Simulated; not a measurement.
# Single-point calculation of Ru

Ru (P6₃/mmc, 2 atoms in the cell), computed with DFT PBEsol, scalar-relativistic, plane waves, PAW, PAW set soft_1, no spin polarisation.

The structure derives from an entry of the Crystallography Open Database.

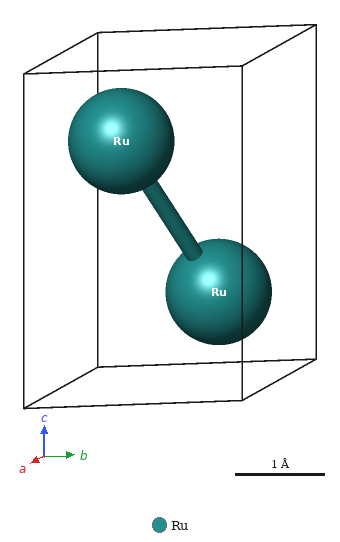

**Figure 1.** The structure as given in the input (ball-and-stick view of the cell of the calculation, seen slightly off an axis).

Input file:
```yaml
crystal:
  lattice:
    - [2.5014, 0.0, 0.0]
    - [-1.2507, 2.166275945, 0.0]
    - [0.0, 0.0, 3.8442]
  atoms:
    - { symbol: Ru, position: [0.3333333333, 0.6666666667, 0.25] }
    - { symbol: Ru, position: [0.6666666667, 0.3333333333, 0.75] }
basis:
  ecutwfc: 420
kpoints:
  mp_grid: { grid: [18, 18, 10] }
hamiltonian:
  xc: pbesol
  pseudopotentials: { kind: paw, paw: { folder: soft_1 } }
scf:
  occupations: { method: gaussian, width: 0.15 }
output:
  forces: true
  stress: true
  eigenvalues: true
  write_density: true
  write_potential: true
  elf: true
  volumetric_format: npy
```

Launch command:
```bash
dft run input.yaml --threads 1 --pin off --max-ram 2048MiB --backend cpu --events-out ev --progress --plain --runs-dir out
```

The program's output:
```
Warning: [file] the record states the generating functional pbe (its physics header spells it `PBE`), which answers neither for hamiltonian.xc's functional nor for the pbesol family's — results may be inconsistent (PPs are generated against a specific XC)
Engine: dft, x86_64-unknown-linux-gnu
Pseudopotentials: kind: paw
Pseudopotential: Ru, paw, valence charge 16, recommended cutoff 420 eV (normal), [file]
Functional definition: PBEsol
  exchange = pbesol_x
  correlation = pbesol_c
Crystal: 2 atoms, lattice volume = 20.831 Å³
Basis set: ecut = 420 eV, 403 PW (Γ), exchange–correlation on 36×36×54 points (8 copies of the dense FFT grid, shifted against one another)
Bands: 20, of which v1, the nominal top of the filled ones, is band 16 counted from 1 (15 counted from 0)
Symmetry: 24 space group operations
Space group: P63/mmc (ITA 194), of the structure as read, at distance tolerance 2.8e-5 Å
k-points: 222 of 3240
Non-local potential: Ru, projectors of the file, l = 0: 3, l = 1: 2, l = 2: 2, l = 3: 1
PAW form: soft (Blöchl's): semilocal exchange-correlation on the pseudo side does not see the compensation charge
PAW frozen core: Ru, regenerated for the run's functional, and the local potential with it (the file was generated under x = pbe(κ = 0.804, μ = 0.2195149727645171), c = pbe(β = 0.06672455060314922))
PAW one-centre angular grid: Ru, 590 points (default); XC on 64 Gauss nodes
Initial density: superposition of atomic densities (chi_scale 0.1, normalization cell)
Initial wavefunctions: pseudopotential atomic-orbital guess
Functional: x = pbesol(κ = 0.804, μ = 0.12345679012345678), c = pbesol(β = 0.046)
SCF iter   1: F=—  HF=-11631.755120 eV  |F-HF|=—  |Δ(HF+E_count)|=         —  Δρ=1.23e-1  dr2=2.45e0  ethr=3.10e-3  ⟨swp⟩=5.0  Hψ=18878  notcnv=0
preconditioner: auto → none  [metal: Δε(μ)=0.016 eV  Ē_g=8.549 eV  σ=0.150 eV  W_gap=0.06  n_scr=8 (ndim 8)  ℏωp=32.5 eV  f_vac=0.000  D(μ)=1.17/eV (n_scr^D=8)  sad-step TF]
SCF iter   2: F=—  HF=-11631.112536 eV  |F-HF|=—  |Δ(HF+E_count)|=   6.43e-1  Δρ=6.77e-2  dr2=7.23e-1  ethr=3.10e-3  ⟨swp⟩=2.6  Hψ=8751  notcnv=0  defer=50
SCF iter   3: F=—  HF=-11630.848779 eV  |F-HF|=—  |Δ(HF+E_count)|=   2.64e-1  Δρ=3.37e-3  dr2=8.52e-4  ethr=2.26e-3  ⟨swp⟩=2.0  Hψ=7024  notcnv=0  defer=50
SCF iter   4: F=—  HF=-11630.850053 eV  |F-HF|=—  |Δ(HF+E_count)|=   1.27e-3  Δρ=4.32e-4  dr2=1.78e-5  ethr=2.66e-6  ⟨swp⟩=2.2  Hψ=9006  notcnv=0  defer=50
SCF iter   5: F=—  HF=-11630.850053 eV  |F-HF|=—  |Δ(HF+E_count)|=   4.61e-7  Δρ=7.89e-5  dr2=6.15e-7  ethr=5.55e-8  ⟨swp⟩=2.9  Hψ=8356  notcnv=0  defer=50
SCF iter   6: F=-11630.850053 eV  HF=-11630.850053 eV  |F-HF|=2.09e-8  |Δ(HF+E_count)|=   2.19e-7  Δρ=1.64e-5  dr2=2.78e-8  ethr=3.13e-10  ⟨swp⟩=10.5  Hψ=31043  notcnv=0
SCF 1 converged in 6 iterations: F = -11630.850053 eV  dr2 = 2.78e-8
  greatest PAW one-centre occupation: 1.000 electrons in one spin orbital (limit 2), on the Ru atom at site 1 (counted from 0), in its partial waves of l = 0
```

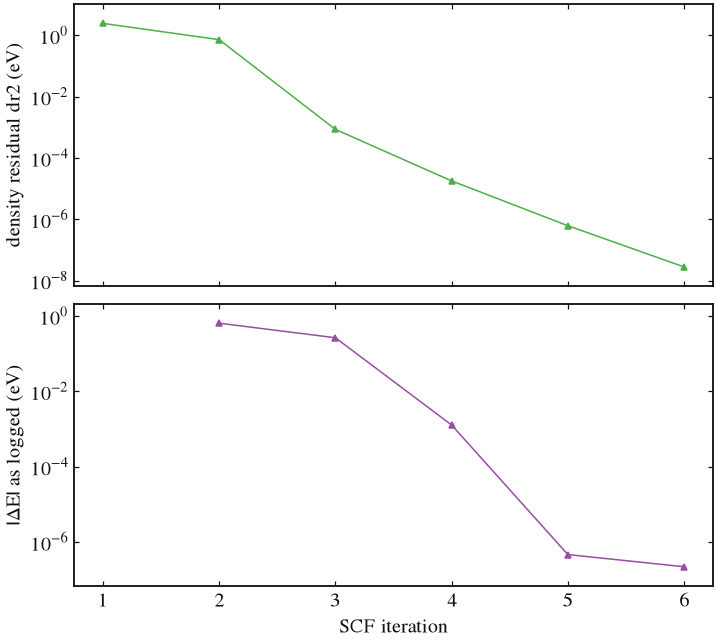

**Figure 2.** Convergence of the self-consistent field: density residual dr2 and size of the energy change against the SCF iteration. The residual falls at every step.

```
SCF converged after 6 iterations
Free energy (F): -11630.850053 eV
Harris-Foulkes:  -11630.850053 eV  (|F-HF|=2.09e-8)
Internal energy: -11630.836671 eV  (E = F + TS)
E sigma→0 (E₀):  -11630.843362 eV
Entropy (-TS):   -0.013382 eV (-6.691 meV/atom)
Fermi energy:    31.795956 eV
--- Per-component energies (eV) ---
  E_band       = 129.677392
  E_kinetic    = 952.172947
  E_local      = -1990.193697  (includes V_loc(G=0)·N_el)
  E_nonlocal   = 834.248616
  E_hartree    = 677.341437
  E_xc         = -348.159594
  E_vxc        = -442.274948  (∫ρ·V_xc dr)
  E_paw        = -6884.058145  (= ΣΔE_a)
  E_vpaw       = -578.960327  (= ΣTr[D̂ρ^β])
  E_aug_tail   = 0.001288  (compensation charges beyond the density's cutoff)
  E_ewald      = -4872.696116
  E_core_change = 0.506593  (= ΣΔE_core)
  E_smearing   = -0.013382  (= −TS)
  E_closure    = -0.000000  (closes the sum)
  Σ components = -11630.850053   (vs F -11630.850053, Δ=0.00e0)
--- Forces (eV/Å), atoms counted from 1 ---
  atom   1  Ru    -0.00000000     0.00000000     0.00000000
  atom   2  Ru    -0.00000000    -0.00000000     0.00000000
  max |Σ_I F_I| component: 1.39e-17 eV/Å
--- Stress (GPa, compression-positive) ---
      140.829509      -0.000000       0.000000
       -0.000000     140.829509       0.000000
        0.000000       0.000000     179.503652
  P = ⅓ Tr σ = 153.7209 GPa (1537.209 kbar)
--- Band table (eV; the first three rows and the last of 222) ---
  k-point 0: bands = ["-42.0605", "-41.4032", "-13.3089", "-11.1454", "-11.1454", "-10.7128", "-10.7128", "-10.5266", "22.3004", "23.0496", "27.8213", "27.8213", "28.5752", "28.9830", "28.9830", "29.3886", "29.3886", "33.4788", "33.4788", "34.1237"]
  k-point 1: bands = ["-42.0452", "-41.4201", "-13.2456", "-11.1350", "-11.1350", "-10.7236", "-10.7236", "-10.6007", "22.4551", "23.1241", "27.6858", "27.6858", "28.4822", "28.8582", "28.8582", "29.6721", "29.6721", "33.5302", "33.5302", "33.6721"]
  k-point 2: bands = ["-42.0005", "-41.4689", "-13.0607", "-11.1048", "-11.1048", "-10.8136", "-10.7548", "-10.7548", "22.8895", "23.3379", "27.4653", "27.4653", "28.2415", "28.5419", "28.5419", "30.3229", "30.3229", "32.5364", "33.6068", "33.6068"]
  k-point 221: bands = ["-41.4145", "-41.4145", "-12.7548", "-12.7548", "-12.0659", "-12.0659", "-10.9660", "-10.9660", "25.0486", "25.0486", "25.8963", "25.8963", "28.1482", "28.1482", "29.9854", "29.9854", "33.4661", "33.4661", "43.0202", "43.0202"]
```

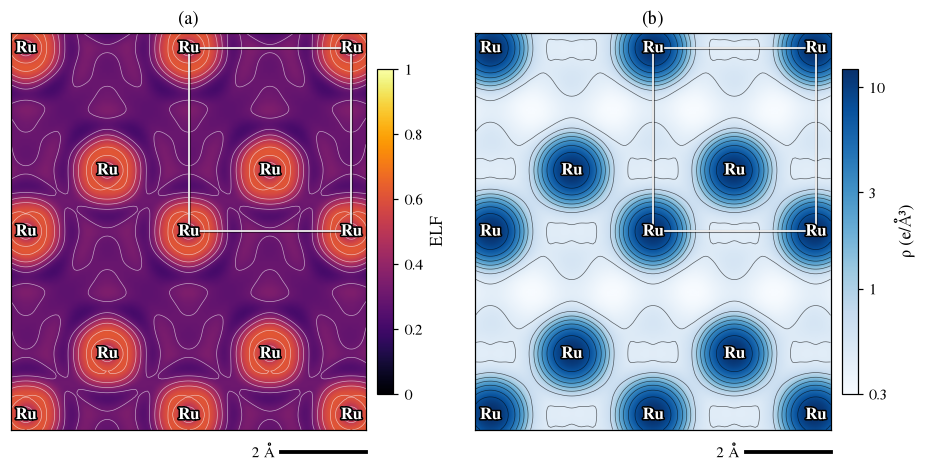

**Figure 3.** (a) electron localisation function; (b) valence charge density (pseudo) on the (110) plane of the conventional cell. The section cuts through Ru sites. Ru–Ru (2.40 Å): ρ at the midpoint is about 0.67 e/Å³; the ELF is about 0.30 at the midpoint; no localised pair between them. Away from the nuclei the density in this plane falls to 0.3 e/Å³ at its lowest. The strong features right at Ru lie inside the PAW spheres (semicore, d or f shells) and say nothing about bonding. The fields are those of the smooth PAW valence density.

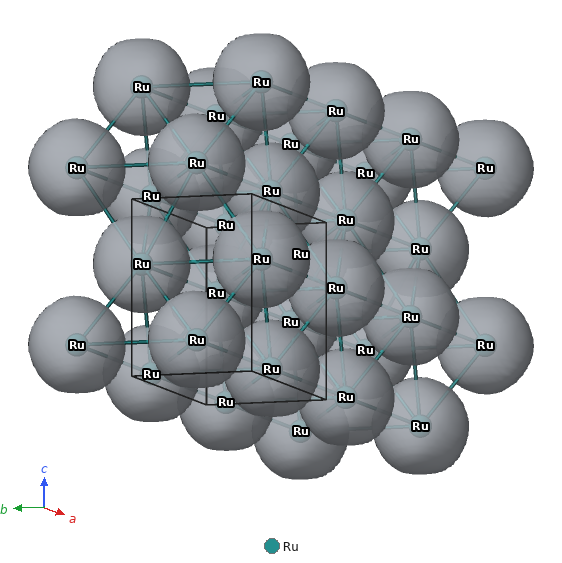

**Figure 4.** Isosurface of the valence pseudo-density at 0.8 e/Å³ (grey), seen at an oblique angle. Sticks mark near contacts. The outline is the cell set on symmetry axes. At this value the density breaks into separate islands; it holds about 80 % of the electrons treated as valence (semicore included). It is pinched off along the Ru–Ru (2.40 Å) and Ru–Ru (2.50 Å) contacts. On the grid the lowest density along these lines, outside the cores, is 0.67 e/Å³ (Ru–Ru, 2.40 Å) and 0.57 e/Å³ (Ru–Ru, 2.50 Å).

Key numbers:

| quantity | value |
| --- | --- |
| outcome | converged |
| space group (tolerance 0.01 Å) | P6₃/mmc (194) |
| electrons treated | 32 |
| free energy | −11630.8501 eV |
| Fermi energy | 31.796 eV |
| gap on the k-point mesh | none (metallic) |
| pressure | 153.72 GPa |
| largest force (length of the vector) | under 0.001 eV/Å |
| hardware | 1 thread of AMD EPYC (Zen 5), 64 GiB of memory available, shared host |
| wall time | 2.1 s |
| peak memory | 0.41 GiB |

Remarks:

The program warns: the PAW datasets were made with another functional. The cell is under a pressure of 154 GPa at this level, so it is not at its equilibrium volume.
